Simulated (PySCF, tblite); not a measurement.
# C₁₆H₁₉OP: NMR shifts, part 1 of 2

Aim: compute the NMR shifts of C₁₆H₁₉OP (`Cc1cc(C)c([P@](C)(=O)c2ccccc2)c(C)c1`).

Computed with tblite 0.8.0 and PySCF 2.14.0 and routines of our own; the level stands in each step. Atoms count from 0.

**The experiment to reproduce.**

Supporting information or article, doi 10.1039/c1cc14856g reports, for a solution: ³¹P shift of P6 in CDCl3 against 85 % H3PO4 34.6 ppm.

The results are compared with them further down.

### Step 1. The starting structure

37 atoms, charge 0, multiplicity 1; geometry from: force field, distance geometry or constructed start.

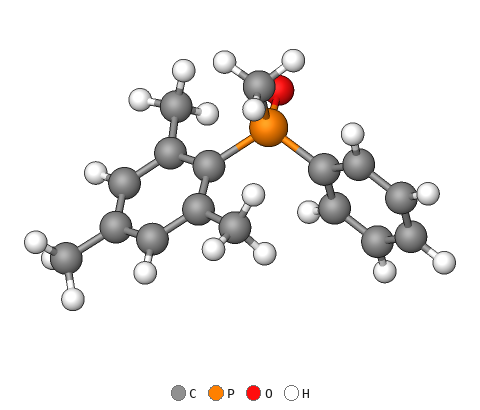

The starting geometry (carbon grey, phosphorus orange, oxygen red, hydrogen white).

### Step 2. Optimising the geometry with GFN2-xTB

What the job is given:

```
{"job": {"kind": "relax", "xc": "GFN2-xTB", "basis": "xTB"}, "charge": 0, "multiplicity": 1}
C      4.648900     0.921600    -1.188500
C      3.268800     0.398000    -0.899200
C      2.899400    -0.878100    -1.314300
C      1.617500    -1.392200    -1.033300
C      1.313800    -2.783200    -1.531600
C      0.672300    -0.624200    -0.299000
P     -0.988900    -1.285600     0.030100
C     -0.955100    -1.813500     1.770100
O     -1.364000    -2.516700    -0.771500
C     -2.228800    -0.013900    -0.197700
C     -2.306500     0.627700    -1.447900
C     -3.256700     1.621900    -1.678700
C     -4.149500     1.982900    -0.666200
C     -4.091600     1.339900     0.561900
C     -3.145700     0.349100     0.798300
C      1.084600     0.650900     0.186300
C      0.209100     1.572200     0.986600
C      2.368700     1.137300    -0.138000
H      5.018400     0.531000    -2.134800
H      4.635800     2.016100    -1.268600
H      5.332600     0.641000    -0.386400
H      3.603000    -1.474200    -1.884000
H      0.578900    -2.734500    -2.333300
H      0.964900    -3.427800    -0.720500
H      2.209700    -3.261200    -1.945100
H     -1.922900    -2.270200     2.040700
H     -0.759100    -0.985400     2.449800
H     -0.176800    -2.568100     1.906500
H     -1.619000     0.344700    -2.245100
H     -3.300500     2.113000    -2.645100
H     -4.886400     2.754100    -0.854300
H     -4.802800     1.612300     1.345300
H     -3.135400    -0.150300     1.763300
H     -0.423200     2.165300     0.327800
H      0.814000     2.266800     1.577900
H     -0.402800     1.027200     1.700600
H      2.668200     2.128100     0.210000
```

Started as:

```bash
$ OMP_NUM_THREADS=4 python large_run.py task.json out
```

One launch serves the whole session: the jobs run in the order shown.

The program printed:

```text
step      E/eV     max force
  0   -1376.13187    3.349
  1   -1376.26938    2.093
  2   -1376.32089    0.317
  3   -1376.33968    0.348
  4   -1376.35649    0.373
  5   -1376.36409    0.228
  6   -1376.37269    0.194
  7   -1376.37772    0.189
  8   -1376.38242    0.125
  9   -1376.38606    0.117
 10   -1376.38901    0.106
 11   -1376.39122    0.104
 12   -1376.39301    0.104
 13   -1376.39461    0.094
 14   -1376.39629    0.082
 15   -1376.39813    0.078
 16   -1376.40001    0.079
 17   -1376.40173    0.070
 18   -1376.40308    0.077
 19   -1376.40402    0.063
 20   -1376.40464    0.043
 21   -1376.40513    0.049
 22   -1376.40566    0.064
 23   -1376.40626    0.076
 24   -1376.40680    0.054
 25   -1376.40716    0.029
 26   -1376.40742    0.031
 27   -1376.40766    0.038
 28   -1376.40791    0.033
 29   -1376.40812    0.024
 30   -1376.40827    0.027
 31   -1376.40840    0.026
 32   -1376.40851    0.019
```

Relaxation path:

| step | energy from step 0 (eV) | largest force (eV/Å) |
| --- | --- | --- |
| 0 | 0.0000 | 3.3489 |
| 1 | -0.1375 | 2.0933 |
| 2 | -0.1890 | 0.3165 |
| 3 | -0.2078 | 0.3487 |
| 4 | -0.2246 | 0.3732 |
| 5 | -0.2322 | 0.2284 |
| 6 | -0.2408 | 0.1946 |
| 7 | -0.2459 | 0.1886 |
| 8 | -0.2505 | 0.1249 |
| 9 | -0.2542 | 0.1170 |
| 11 | -0.2594 | 0.1045 |
| 13 | -0.2627 | 0.0935 |
| 15 | -0.2663 | 0.0779 |
| 17 | -0.2699 | 0.0701 |
| 18 | -0.2712 | 0.0767 |
| 20 | -0.2728 | 0.0435 |
| 22 | -0.2738 | 0.0648 |
| 24 | -0.2749 | 0.0546 |
| 26 | -0.2756 | 0.0309 |
| 28 | -0.2760 | 0.0329 |
| 29 | -0.2763 | 0.0236 |
| 30 | -0.2764 | 0.0272 |
| 31 | -0.2765 | 0.0265 |
| 32 | -0.2766 | 0.0196 |

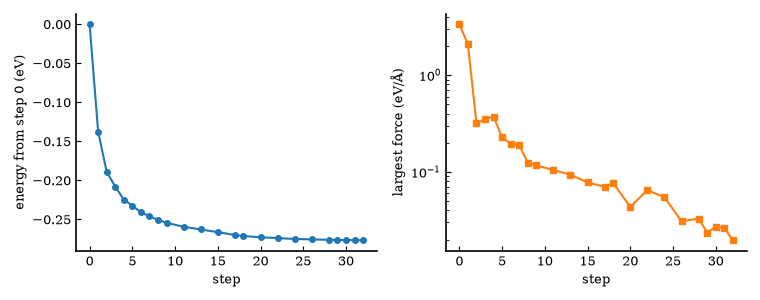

Energy and largest force along the relaxation.

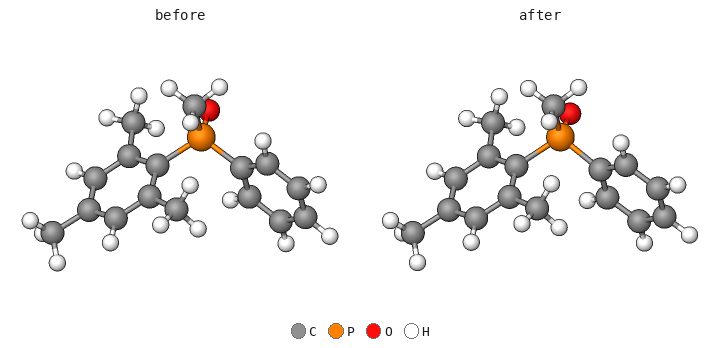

The geometry before (left) and after (right).

Close pairs (by a distance rule), those that changed most:

| bond | before (Å) | after (Å) | change (Å) |
| --- | --- | --- | --- |
| P6–O8 | 1.516 | 1.470 | -0.046 |
| P6–C9 | 1.791 | 1.826 | +0.035 |
| C5–C15 | 1.425 | 1.399 | -0.026 |
| C15–C17 | 1.411 | 1.388 | -0.023 |
| P6–C7 | 1.819 | 1.841 | +0.023 |
| C2–C3 | 1.409 | 1.388 | -0.022 |
| C3–C5 | 1.422 | 1.403 | -0.020 |
| C9–C10 | 1.407 | 1.388 | -0.019 |

The next job starts from the end point, and lists it.

### Step 3. Relaxing the molecule at PBE0-D3(BJ)/def2-SVP

What the job is given:

```
{"job": {"xc": "PBE0", "basis": "def2-SVP", "d3": "d3bj", "grid": 1, "kind": "geom"}, "charge": 0, "multiplicity": 1}
C      4.623622     0.926025    -1.185809
C      3.254424     0.395383    -0.892213
C      2.872976    -0.866151    -1.319934
C      1.618132    -1.390460    -1.043063
C      1.315202    -2.775005    -1.523111
C      0.698002    -0.617234    -0.320098
P     -0.972326    -1.295462     0.027920
C     -0.938892    -1.811402     1.795083
O     -1.398718    -2.409892    -0.831308
C     -2.182211     0.061065    -0.147158
C     -2.244482     0.663923    -1.396021
C     -3.214353     1.612531    -1.662798
C     -4.133246     1.953571    -0.682483
C     -4.079125     1.344674     0.560073
C     -3.107130     0.395975     0.828803
C      1.077683     0.647551     0.142306
C      0.168005     1.523833     0.949397
C      2.343833     1.132568    -0.152769
H      5.004736     0.520411    -2.119764
H      4.616271     2.011330    -1.248391
H      5.310423     0.638978    -0.389057
H      3.575943    -1.463751    -1.883353
H      0.540602    -2.753030    -2.286481
H      0.944182    -3.395321    -0.711042
H      2.208431    -3.235693    -1.940692
H     -1.900340    -2.274526     2.013823
H     -0.731628    -1.012269     2.499207
H     -0.164911    -2.574056     1.880007
H     -1.523533     0.377273    -2.150475
H     -3.259449     2.084645    -2.633601
H     -4.896182     2.690348    -0.888696
H     -4.798714     1.606869     1.322491
H     -3.071166    -0.076461     1.800101
H     -0.476254     2.107368     0.291129
H      0.754909     2.218605     1.547703
H     -0.466750     0.947707     1.613938
H      2.624889     2.111933     0.208807
```

The program printed:

```text
step   0  E = -1036.24005670  max force = 0.030157
step   1  E = -1036.24570013  max force = 0.002217
step   2  E = -1036.24581763  max force = 0.001700
step   3  E = -1036.24583915  max force = 0.001046
step   4  E = -1036.24573214  max force = 0.002410
step   5  E = -1036.24590033  max force = 0.001674
step   6  E = -1036.24585948  max force = 0.002678
step   7  E = -1036.24596139  max force = 0.000398
step   8  E = -1036.24597351  max force = 0.000315
optimisation converged
```

Wall time 5.7 min (4 threads of Arm Neoverse N1, shared host); peak memory 3.1 GiB.

The steps of the relaxation: (the energy doesn't fall at every step)

| step | energy from step 0 (eV) | largest force component (eV/Å) |
| --- | --- | --- |
| 0 | 0.0000 | 1.5507 |
| 1 | -0.1536 | 0.1140 |
| 2 | -0.1568 | 0.0874 |
| 3 | -0.1573 | 0.0538 |
| 4 | -0.1544 | 0.1239 |
| 5 | -0.1590 | 0.0861 |
| 6 | -0.1579 | 0.1377 |
| 7 | -0.1607 | 0.0205 |
| 8 | -0.1610 | 0.0162 |

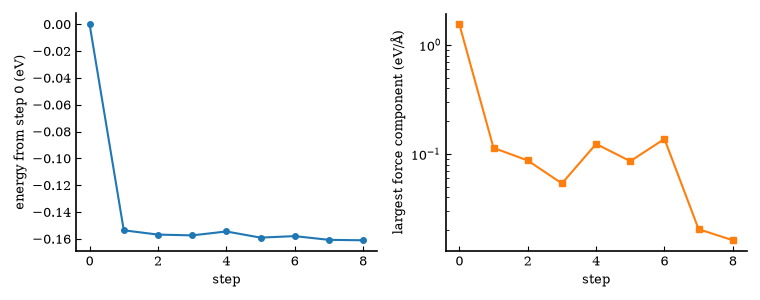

Energy and largest force along the relaxation.

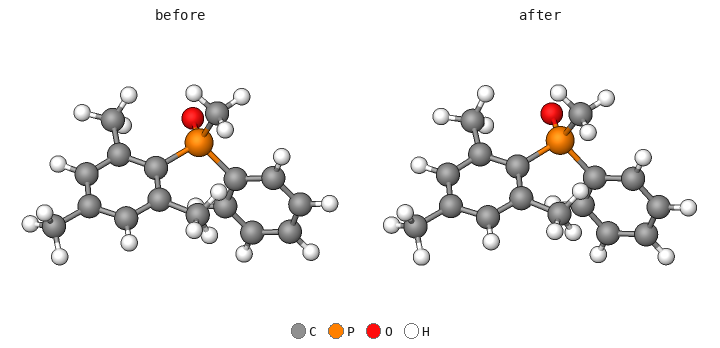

Before and after, at one scale.

Distances of close pairs at the start and the end, largest changes first:

| bond | before (Å) | after (Å) | change (Å) |
| --- | --- | --- | --- |
| P6–O8 | 1.470 | 1.501 | +0.030 |
| P6–C7 | 1.841 | 1.818 | -0.023 |
| C5–C15 | 1.399 | 1.417 | +0.017 |
| C3–C5 | 1.403 | 1.418 | +0.015 |
| C17–H36 | 1.081 | 1.094 | +0.013 |
| C2–H21 | 1.081 | 1.094 | +0.013 |
| C7–H26 | 1.085 | 1.098 | +0.013 |
| C0–H20 | 1.090 | 1.103 | +0.013 |

The end geometry stands in the next job.

| at the end point | value |
| --- | --- |
| point group (found at 0.08 Å tolerance) | C1 |
| rotational constants (GHz, main isotopes) | 0.639, 0.272, 0.234 |
| dipole moment (D) | 4.10 |

### Step 4. NMR shifts: GIAO PBE0/pcSseg-2

What the job is given:

```
{"job": {"kind": "nmr", "xc": "PBE0", "basis": "pcSseg-2", "pop": true}, "charge": 0, "multiplicity": 1}
C      4.474141     0.985025    -0.412402
C      3.106229     0.442913    -0.120933
C      2.713414    -0.809317    -0.588240
C      1.458631    -1.360830    -0.309507
C      1.174930    -2.728836    -0.869667
C      0.545028    -0.610111     0.473211
P     -1.113000    -1.317058     0.823635
C     -1.140216    -1.714348     2.597253
O     -1.461298    -2.514965    -0.010243
C     -2.296704     0.040398     0.550692
C     -2.300837     0.634471    -0.717517
C     -3.218378     1.635152    -1.023611
C     -4.148652     2.044139    -0.067080
C     -4.161523     1.445499     1.191393
C     -3.239277     0.445994     1.498790
C      0.927867     0.662326     0.964190
C      0.038846     1.553918     1.790367
C      2.197264     1.157957     0.656721
H      4.860057     0.610676    -1.371434
H      4.474831     2.084130    -0.444223
H      5.189253     0.679541     0.369755
H      3.410663    -1.392662    -1.196620
H      0.330170    -2.712454    -1.570527
H      0.877741    -3.442612    -0.089890
H      2.068587    -3.112208    -1.381289
H     -2.125032    -2.139884     2.838740
H     -0.921664    -0.865724     3.258308
H     -0.381215    -2.494404     2.750967
H     -1.572809     0.311286    -1.466763
H     -3.209749     2.098446    -2.013098
H     -4.868367     2.830869    -0.305621
H     -4.893474     1.758552     1.939714
H     -3.257465    -0.011368     2.490940
H     -0.687963     2.089784     1.160437
H      0.644717     2.305487     2.315167
H     -0.542876     1.011784     2.545488
H      2.481682     2.141735     1.041868
```

Level: GIAO PBE0/pcSseg-2 NMR shielding, non-relativistic, gas phase.

The program printed:

```text
nearly dependent basis: matrix products in double precision
start: PBE on a coarse grid of 30026 points
cycle   1  E = -1036.5732135251  dE =  2.316e+00  |g| = 1.335e+00  |ddm| = 5.104e+00
cycle   2  E = -1033.1951331593  dE =  3.378e+00  |g| = 3.566e+00  |ddm| = 2.211e+01
cycle   3  E = -1036.6808115859  dE = -3.486e+00  |g| = 1.058e+00  |ddm| = 2.164e+01
cycle   4  E = -1036.9636486342  dE = -2.828e-01  |g| = 1.748e-01  |ddm| = 1.933e+00
cycle   5  E = -1036.9586186118  dE =  5.030e-03  |g| = 2.124e-01  |ddm| = 5.642e-01
cycle   6  E = -1036.9699416789  dE = -1.132e-02  |g| = 6.239e-02  |ddm| = 2.794e-01
cycle   7  E = -1036.9710247639  dE = -1.083e-03  |g| = 1.908e-02  |ddm| = 1.061e-01
cycle   8  E = -1036.9710993678  dE = -7.460e-05  |g| = 7.904e-03  |ddm| = 2.740e-02
final grid: 271430 points
cycle   9  E = -1037.0773155317  dE = -1.192e-02  |g| = 7.611e-02  |ddm| = 1.149e+00
cycle  10  E = -1037.0746234985  dE =  2.692e-03  |g| = 1.408e-01  |ddm| = 3.831e-01
cycle  11  E = -1037.0785214758  dE = -3.898e-03  |g| = 1.712e-02  |ddm| = 2.761e-01
cycle  12  E = -1037.0785754346  dE = -5.396e-05  |g| = 6.112e-03  |ddm| = 3.480e-02
cycle  13  E = -1037.0785833621  dE = -7.928e-06  |g| = 2.635e-03  |ddm| = 1.120e-02
cycle  14  E = -1037.0785852022  dE = -1.840e-06  |g| = 6.719e-04  |ddm| = 4.942e-03
cycle  15  E = -1037.0785853109  dE = -1.088e-07  |g| = 1.947e-04  |ddm| = 1.029e-03
cycle  16  E = -1037.0785853192  dE = -8.226e-09  |g| = 6.063e-05  |ddm| = 3.233e-04
converged SCF energy = -1037.0785853192

GIAO shielding tensors (ppm)
atom      isotropic    diamagn.    paramagn.     s11        s22        s33       span
  0 C      160.713     236.395     -75.682    138.735    155.551    187.854     49.119
  1 C       31.875     259.080    -227.205    -75.309      0.552    170.383    245.692
  2 C       43.348     262.569    -219.221    -56.596     53.839    132.801    189.397
  3 C       23.603     256.170    -232.567    -81.133    -15.019    166.962    248.095
  4 C      156.291     243.548     -87.257    139.076    156.520    173.278     34.202
  5 C       48.244     261.938    -213.694    -32.835     24.881    152.685    185.520
  6 P      284.859     968.671    -683.811    205.676    216.074    432.828    227.152
  7 C      167.861     251.784     -83.923    152.503    165.984    185.094     32.591
  8 O      196.707     400.321    -203.614     70.869    243.754    275.497    204.629
  9 C       31.991     264.656    -232.665    -59.491    -14.547    170.010    229.501
 10 C       41.626     261.033    -219.407    -73.032     19.532    178.377    251.410
 11 C       45.697     256.121    -210.425    -69.388     31.495    174.983    244.370
 12 C       44.371     252.959    -208.587    -69.211     27.450    174.874    244.085
 13 C       46.990     252.660    -205.670    -66.532     32.841    174.661    241.194
 14 C       46.379     257.787    -211.408    -64.587     28.323    175.400    239.987
 15 C       33.607     259.273    -225.666    -71.596      1.660    170.757    242.353
 16 C      157.054     249.478     -92.424    140.129    157.343    173.690     33.561
 17 C       45.269     265.049    -219.780    -55.649     54.327    137.130    192.779
 18 H       29.019      27.413       1.606     24.006     28.643     34.408     10.402
 19 H       29.102      28.051       1.052     23.997     28.927     34.384     10.387
 20 H       28.718      25.793       2.925     25.553     25.819     34.783      9.230
 21 H       24.093      36.887     -12.794     20.388     22.085     29.807      9.419
 22 H       27.331      32.905      -5.574     21.341     29.637     31.015      9.674
 23 H       28.023      31.384      -3.361     22.001     29.955     32.114     10.113
 24 H       29.234      30.357      -1.123     23.904     29.042     34.756     10.852
 25 H       29.223      30.529      -1.306     25.328     27.437     34.905      9.577
 26 H       29.324      35.554      -6.230     25.175     28.421     34.376      9.201
 27 H       29.561      31.826      -2.265     25.469     29.157     34.057      8.588
 28 H       23.447      40.722     -17.274     19.670     20.414     30.258     10.588
 29 H       23.658      32.636      -8.978     20.117     23.319     27.537      7.420
 30 H       23.588      25.743      -2.155     20.334     24.035     26.395      6.061
 31 H       23.596      26.102      -2.506     20.136     23.642     27.011      6.875
 32 H       23.342      33.991     -10.649     19.317     20.962     29.747     10.430
 33 H       30.316      37.138      -6.821     23.652     30.331     36.966     13.314
 34 H       29.520      33.157      -3.637     23.559     29.213     35.787     12.228
 35 H       29.471      37.609      -8.138     24.442     30.384     33.586      9.144
 36 H       24.413      38.843     -14.430     20.290     22.172     30.776     10.486
```

Wall time 3.5 min (4 threads of Arm Neoverse N1, shared host); peak memory 3.8 GiB.

Shifts follow as δ = σ(reference) − σ, with reference shieldings (ppm) from runs at the same level and on the same kind of geometry: ¹H TMS 31.25, ¹³C TMS 184.1, ¹⁷O H2O 328.2, ³¹P H3PO4 296.6. The references are single molecules in the gas phase, so shifts against H2O, NH3, PH3, H3PO4 or CFCl3 are not on the usual liquid scales and can be off by tens of ppm. Atoms listed in one row are averaged.

| atoms | environment | σ (ppm) | δ (ppm) | measured |
| --- | --- | --- | --- | --- |
| C3, C15 | substituted aromatic carbon | 28.6 | 155.5 | – |
| C1 | substituted aromatic carbon | 31.9 | 152.3 | – |
| C9 | substituted aromatic carbon | 32.0 | 152.1 | – |
| C10, C14 | aromatic CH | 44.0 | 140.1 | – |
| C2, C17 | aromatic CH | 44.3 | 139.8 | – |
| C12 | aromatic CH | 44.4 | 139.8 | – |
| C11, C13 | aromatic CH | 46.3 | 137.8 | – |
| C5 | substituted aromatic carbon | 48.2 | 135.9 | – |
| C4, C16 | methyl carbon on an aromatic ring | 156.7 | 27.5 | – |
| C0 | methyl carbon on an aromatic ring | 160.7 | 23.4 | – |
| C7 | methyl carbon bonded to P | 167.9 | 16.3 | – |
| H28, H32 | hydrogen on an aromatic CH | 23.39 | 7.85 | – |
| H30 | hydrogen on an aromatic CH | 23.59 | 7.66 | – |
| H29, H31 | hydrogen on an aromatic CH | 23.63 | 7.62 | – |
| H21, H36 | hydrogen on an aromatic CH | 24.25 | 6.99 | – |
| H18, H19, H20 | hydrogen on a methyl carbon on an aromatic ring | 28.95 | 2.30 | – |
| H22, H23, H24, H33, H34, H35 | hydrogen on a methyl carbon on an aromatic ring | 28.98 | 2.26 | – |
| H25, H26, H27 | hydrogen on a methyl carbon bonded to P | 29.37 | 1.88 | – |
| P6 | phosphorus bonded to 3 C, O | 284.9 | 11.7 | 34.6 |
| O8 | P=O oxygen | 196.7 | 131.4 | – |

Measured values: solution, CDCl3; supporting information or article, doi 10.1039/c1cc14856g, against 85 % H3PO4.

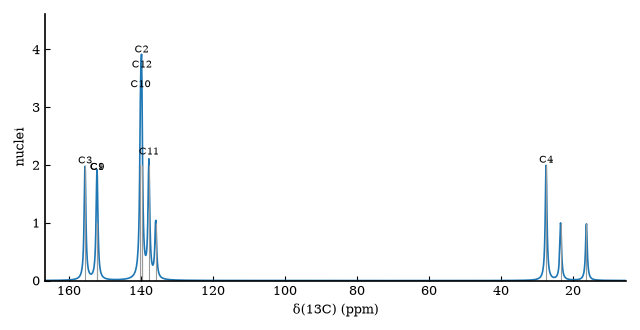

¹³C lines at the computed shifts, without couplings. Lines are broadened to a width of 0.56 ppm (Lorentzian).

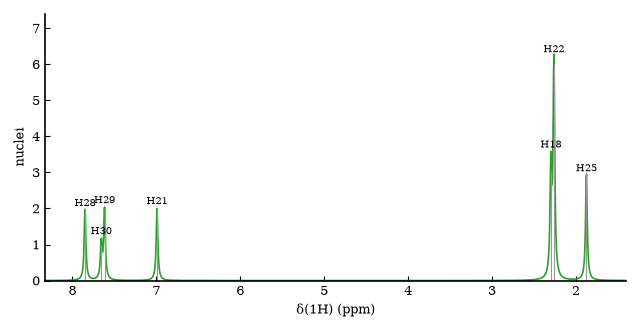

¹H lines at the computed shifts, without couplings. Lines are broadened to a width of 0.02 ppm (Lorentzian).

Charges from the same density, by scheme (e):

| atoms | Mulliken | IAO | Hirshfeld | ESP fit |
| --- | --- | --- | --- | --- |
| C0 | -0.08 | -0.43 | -0.12 | -0.63 |
| C1 | 0.30 | 0.04 | 0.01 | 0.54 |
| C2, C17 | -0.33 | -0.18 | -0.06 | -0.55 |
| C3, C15 | 0.28 | 0.04 | 0.01 | 0.43 |
| C4, C16 | -0.01 | -0.43 | -0.13 | -0.54 |
| C5 | -0.47 | -0.32 | -0.07 | -0.51 |
| P6 | 0.59 | 1.54 | 0.42 | 1.01 |
| C7 | -0.19 | -0.70 | -0.17 | -0.78 |
| O8 | -0.61 | -0.95 | -0.38 | -0.68 |
| C9 | 0.07 | -0.26 | -0.05 | -0.16 |
| C10, C14 | -0.07 | -0.14 | -0.04 | -0.05 |
| C11, C13 | -0.03 | -0.15 | -0.05 | -0.15 |
| C12 | 0.00 | -0.14 | -0.04 | -0.08 |

Hirshfeld charges:

C0 -0.12; C1 0.01; C2 -0.06; C3 0.02; C4 -0.13; C5 -0.07; P6 0.42; C7 -0.17; O8 -0.38; C9 -0.05; C10 -0.04; C11 -0.04; C12 -0.04; C13 -0.05; C14 -0.04; C15 0.01; C16 -0.13; C17 -0.07; H18 0.05; H19 0.05; H20 0.05; H21 0.05; H22 0.04; H23 0.04; H24 0.04; H25 0.06; H26 0.05; H27 0.06; H28 0.06; H29 0.06; H30 0.06; H31 0.05; H32 0.05; H33 0.04; H34 0.05; H35 0.04; H36 0.05

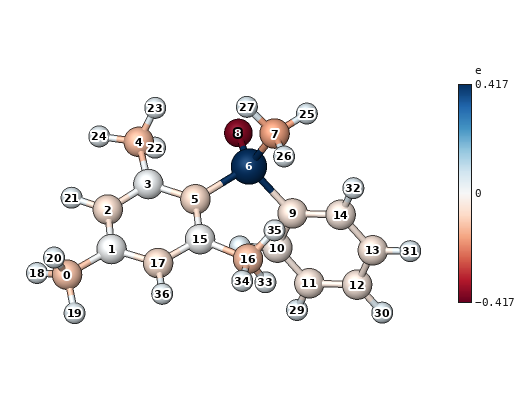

Hirshfeld charges, as colours on the atoms.

Mayer bond orders: C0–C1 0.98, C1–C2 1.33, C2–C3 1.36, C3–C4 1.08, C3–C5 1.23, C5–P6 1.05, P6–C7 0.87, P6–O8 1.87, P6–C9 0.85, C9–C10 1.38, C10–C11 1.44, C11–C12 1.39, C12–C13 1.41, C13–C14 1.45, C5–C15 1.26, C15–C16 0.99, C15–C17 1.34, C17–C1 1.34.

Ring of atoms C1, C2, C3, C5, C15, C17: NICS(0) -7.7, NICS(1) -9.1, NICS(1)zz -24.6 ppm (means of both faces).

Ring of atoms C9, C10, C11, C12, C13, C14: NICS(0) -8.3, NICS(1) -10.0, NICS(1)zz -28.9 ppm (means of both faces).

(Continued in part 2 of 2.)
